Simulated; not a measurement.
## LaNiSi: single-point calculation

System: LaNiSi (I4₁md, 6 atoms in the cell).
Method: DFT, PBE, plane waves, PAW, no spin polarisation.

The structure derives from a Materials Project entry.

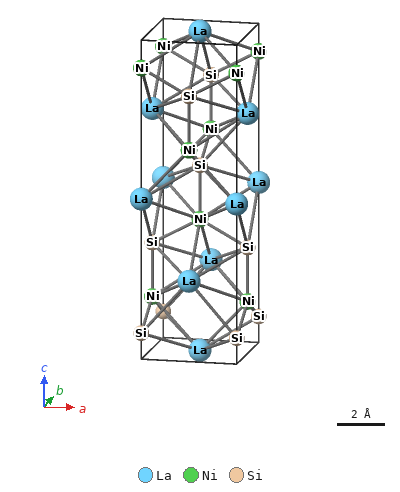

The structure (ball-and-stick view of the cell 2 times as large as that of the calculation, set on its symmetry axes, seen slightly off an axis). An atom can appear more than once, as a periodic image.

**Summary**

```csv
quantity,value
outcome,converged
space group (tolerance 0.01 Å),I4₁md (109)
electrons treated,66
free energy,−25455.6037 eV
Fermi energy,11.849 eV
gap on the k-point mesh,none (metallic)
pressure,0.00 GPa
largest force (length of the vector),0.001 eV/Å
hardware,"8 threads of Arm Neoverse V1, 24 GiB of memory available, shared host"
wall time,37 s (CPU time 4.9 min)
peak memory,1.9 GiB
```

**Notes**

Settings chosen away from the usual ones: crystal.symmetry set to {"detect": false}. The run has no spin polarisation, so a magnetic state may lie lower.

**The input**
```yaml
crystal:
  lattice:
    - [-2.0952497717, 2.0952497717, 7.0120540411]
    - [2.0952497717, -2.0952497717, 7.0120540411]
    - [2.0952497717, 2.0952497717, -7.0120540411]
  atoms:
    - { symbol: La, position: [0.5018906602, 0.5018906602, 0.0] }
    - { symbol: La, position: [0.2518906602, 0.7518906602, 0.5] }
    - { symbol: Ni, position: [0.6626910294, 0.1626910294, 0.5] }
    - { symbol: Ni, position: [0.9126910294, 0.9126910294, 0.0] }
    - { symbol: Si, position: [0.0816945003, 0.0816945003, 0.0] }
    - { symbol: Si, position: [0.8316945003, 0.3316945003, 0.5] }
  symmetry: { detect: false }
basis:
  ecutwfc: 420
kpoints:
  mp_grid: { grid: [10, 10, 10] }
hamiltonian:
  xc: pbe
scf:
  occupations: { method: gaussian, width: 0.05 }
output:
  forces: true
  eigenvalues: true
  stress: true
```

Run as:
```bash
dft run input.yaml --threads 8 --pin off --max-ram 14336MiB --backend cpu --events-out ev --progress --plain --runs-dir out
```

**What the program printed**
```
basis.fft_grid_basis auto: the FFT boxes are laid along the combinations [[1, 0, 1], [0, 1, 1], [0, 0, 1]] of the cell's own vectors, 4.190, 4.190 and 7.612 Å long. The dense box has 30×30×54 points. Along the cell's own vectors, as sized, it would have 54×54×54, 3.24 times as many. Of the 8 symmetry operations that the crystal satisfies within crystal.symmetry.tolerance (time reversal apart; of a slab, those that keep its plane) the dense box along the cell's own vectors carries 8, and the one as laid loses 6 of those. basis.fft_grid_basis: typed keeps the cell's own vectors: state it where this run's energies or levels are differenced outside the engine with another run's, or held beside a run that keeps those vectors.
Engine: dft, aarch64-unknown-linux-gnu
Pseudopotentials: kind: paw
Pseudopotential: La, paw, valence charge 11, recommended cutoff 420 eV (normal), La.paw
Pseudopotential: Ni, paw, valence charge 18, recommended cutoff 420 eV (normal), Ni.paw
Pseudopotential: Si, paw, valence charge 4, recommended cutoff 420 eV (normal), Si.paw
Functional definition: PBE
  parameter kappa = 0.804
  parameter beta = 0.06672455060314922
  exchange = pbe_x(kappa = kappa, mu = beta*pi^2/3)
  correlation = pbe_c(beta = beta)
Crystal: 6 atoms, lattice volume = 123.134 Å³
Basis set: ecut = 420 eV, 2387 PW (Γ), FFT grids on a1+a3, a2+a3, a3, exchange–correlation on 60×60×108 points (8 copies of the dense FFT grid, shifted against one another)
Bands: 40, of which v1, the nominal top of the filled ones, is band 33 counted from 1 (32 counted from 0)
Symmetry: 1 space group operations
k-points: 504 of 1000 (time reversal used)
Non-local potential: La, projectors of the file, l = 0: 3, l = 1: 2, l = 2: 2, l = 3: 3
Non-local potential: Ni, projectors of the file, l = 0: 3, l = 1: 2, l = 2: 3, l = 3: 1
Non-local potential: Si, projectors of the file, l = 0: 2, l = 1: 2, l = 2: 2
PAW form: soft (Blöchl's): semilocal exchange-correlation on the pseudo side does not see the compensation charge
PAW one-centre angular grid: La, 590 points (default); XC on 64 Gauss nodes
PAW one-centre angular grid: Ni, 590 points (default); XC on 64 Gauss nodes
PAW one-centre angular grid: Si, 110 points (default); XC on 64 Gauss nodes
Initial density: superposition of atomic densities (neutral atoms: chi_scale 0, normalization atom), corrected by the library's trained network
Initial wavefunctions: pseudopotential atomic-orbital guess
Functional: x = pbe(κ = 0.804, μ = 0.2195149727645171), c = pbe(β = 0.06672455060314922)
SCF iter   1: F=—  HF=-25455.603572 eV  |F-HF|=—  |Δ(HF+E_count)|=         —  Δρ=4.38e-3  dr2=1.89e-2  ethr=1.77e-3  ⟨swp⟩=6.4  Hψ=86274  notcnv=0
preconditioner: auto → Kerker (q_TF=auto, 2.459 Å⁻¹)  [metal: Δε(μ)=0.017 eV  Ē_g=7.577 eV  σ=0.050 eV  W_gap=0.19  n_scr=32 (ndim 8)  ℏωp=22.7 eV  f_vac=0.000  D(μ)=6.43/eV (n_scr^D=54)]
SCF iter   2: F=—  HF=-25455.604219 eV  |F-HF|=—  |Δ(HF+E_count)|=   6.47e-4  Δρ=1.82e-3  dr2=3.37e-3  ethr=2.86e-5  ⟨swp⟩=2.1  Hψ=42571  notcnv=0  defer=289
SCF iter   3: F=—  HF=-25455.603846 eV  |F-HF|=—  |Δ(HF+E_count)|=   3.73e-4  Δρ=7.97e-4  dr2=1.15e-3  ethr=5.10e-6  ⟨swp⟩=2.6  Hψ=34573  notcnv=0  defer=289
SCF iter   4: F=—  HF=-25455.603677 eV  |F-HF|=—  |Δ(HF+E_count)|=   1.69e-4  Δρ=1.66e-4  dr2=6.09e-5  ethr=1.74e-6  ⟨swp⟩=2.0  Hψ=28352  notcnv=0  defer=289
SCF iter   5: F=—  HF=-25455.603669 eV  |F-HF|=—  |Δ(HF+E_count)|=   8.37e-6  Δρ=6.32e-5  dr2=6.72e-6  ethr=9.22e-8  ⟨swp⟩=2.5  Hψ=34871  notcnv=0  defer=290
SCF iter   6: F=—  HF=-25455.603668 eV  |F-HF|=—  |Δ(HF+E_count)|=   2.54e-7  Δρ=2.21e-5  dr2=4.65e-7  ethr=1.02e-8  ⟨swp⟩=2.5  Hψ=32704  notcnv=0  defer=290
SCF iter   7: F=-25455.603668 eV  HF=-25455.603668 eV  |F-HF|=1.71e-8  |Δ(HF+E_count)|=   1.34e-8  Δρ=6.19e-6  dr2=4.13e-8  ethr=1.52e-10  ⟨swp⟩=13.8  Hψ=98135  notcnv=0
SCF 1 converged in 7 iterations: F = -25455.603668 eV  dr2 = 4.13e-8
  greatest PAW one-centre occupation: 1.001 electrons in one spin orbital (limit 2), on the Ni atom at site 2 (counted from 0), in its partial waves of l = 1
SCF converged after 7 iterations
Free energy (F): -25455.603668 eV
Harris-Foulkes:  -25455.603668 eV  (|F-HF|=1.71e-8)
Internal energy: -25455.595494 eV  (E = F + TS)
E sigma→0 (E₀):  -25455.599581 eV
Entropy (-TS):   -0.008174 eV (-1.362 meV/atom)
Fermi energy:    11.849274 eV
--- Per-component energies (eV) ---
  E_band       = -797.333707
  E_kinetic    = 1034.178358
  E_local      = -10634.584586  (includes V_loc(G=0)·N_el)
  E_nonlocal   = 1515.532695
  E_hartree    = 4543.263050
  E_xc         = -559.958705
  E_vxc        = -608.950468  (∫ρ·V_xc dr)
  E_paw        = -15121.519580  (= ΣΔE_a)
  E_vpaw       = -1190.054686  (= ΣTr[D̂ρ^β])
  E_aug_tail   = 0.000967  (compensation charges beyond the density's cutoff)
  E_ewald      = -6232.507694
  E_smearing   = -0.008174  (= −TS)
  E_closure    = 0.000000  (closes the sum)
  Σ components = -25455.603668   (vs F -25455.603668, Δ=0.00e0)
--- Forces (eV/Å), atoms counted from 1 ---
  atom   1  La     0.00000027     0.00000003    -0.00102342
  atom   2  La    -0.00000006    -0.00000017    -0.00101975
  atom   3  Ni     0.00000001     0.00000036    -0.00014404
  atom   4  Ni    -0.00000024     0.00000006    -0.00014416
  atom   5  Si    -0.00000017    -0.00000030     0.00115248
  atom   6  Si     0.00000026     0.00000011     0.00115309
  max |Σ_I F_I| component: 2.58e-5 eV/Å
--- Stress (GPa, compression-positive) ---
       -0.005123       0.000000      -0.000000
       -0.000000      -0.005122      -0.000000
       -0.000000      -0.000000       0.004578
  P = ⅓ Tr σ = -0.0019 GPa (-0.019 kbar)
--- Band table (eV; the first three rows and the last of 504) ---
  k-point 0: bands = ["-91.1448", "-91.1448", "-51.5996", "-51.5993", "-51.5767", "-51.5767", "-51.4602", "-51.4602", "-20.3062", "-20.2525", "-4.4939", "-3.9537", "-3.9537", "-3.9161", "-3.9161", "-3.8513", "3.1255", "4.8686", "7.5780", "8.8299", "9.3331", "9.3331", "9.6233", "9.7362", "9.9605", "9.9605", "10.0094", "10.2014", "10.3204", "11.4935", "11.4935", "12.0748", "12.0896", "12.0896", "12.4580", "12.4850", "13.9347", "13.9572", "14.0407", "14.0833"]
  k-point 1: bands = ["-91.1448", "-91.1448", "-51.5995", "-51.5993", "-51.5767", "-51.5767", "-51.4602", "-51.4602", "-20.3009", "-20.2501", "-4.4664", "-4.0000", "-3.9875", "-3.9693", "-3.9461", "-3.8421", "3.3396", "4.8931", "7.7096", "8.8887", "9.2017", "9.2423", "9.6183", "9.7197", "9.8793", "9.9755", "10.1555", "10.1891", "10.2463", "11.0544", "11.2640", "11.7105", "11.9033", "12.5340", "12.7592", "12.7644", "13.6894", "13.8427", "13.9811", "14.1321"]
  k-point 2: bands = ["-91.1448", "-91.1448", "-51.5995", "-51.5993", "-51.5768", "-51.5768", "-51.4603", "-51.4602", "-20.2868", "-20.2442", "-4.3964", "-4.1012", "-4.0817", "-4.0673", "-4.0180", "-3.8444", "3.8464", "4.9007", "7.9705", "8.9281", "9.0480", "9.1204", "9.4344", "9.6330", "9.9620", "9.9805", "10.0626", "10.1487", "10.3396", "10.7405", "10.7419", "11.2445", "11.9027", "12.4602", "13.1024", "13.4370", "13.5099", "13.6108", "13.6772", "14.0950"]
  k-point 503: bands = ["-91.1448", "-91.1448", "-51.5994", "-51.5994", "-51.5767", "-51.5767", "-51.4602", "-51.4602", "-20.2795", "-20.2795", "-4.1901", "-4.1901", "-3.9976", "-3.9976", "-3.8709", "-3.8709", "3.8881", "3.8881", "8.4376", "8.4376", "9.1802", "9.1802", "9.7013", "9.7013", "10.1037", "10.1037", "10.1122", "10.1122", "10.7741", "10.7741", "11.5760", "11.5760", "12.0196", "12.0196", "12.2971", "12.2971", "14.0369", "14.0369", "14.1166", "14.1166"]
```

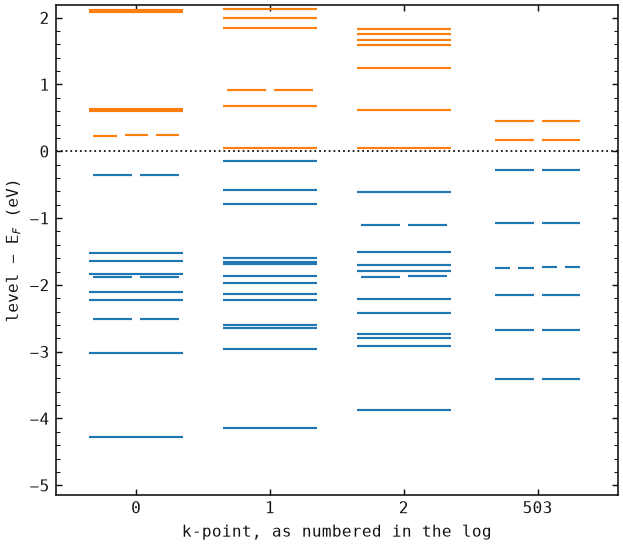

Kohn–Sham levels near the Fermi level (dotted) at the few k-points that the log prints; levels within 0.02 eV of each other stand side by side. The system is metallic on the full mesh.
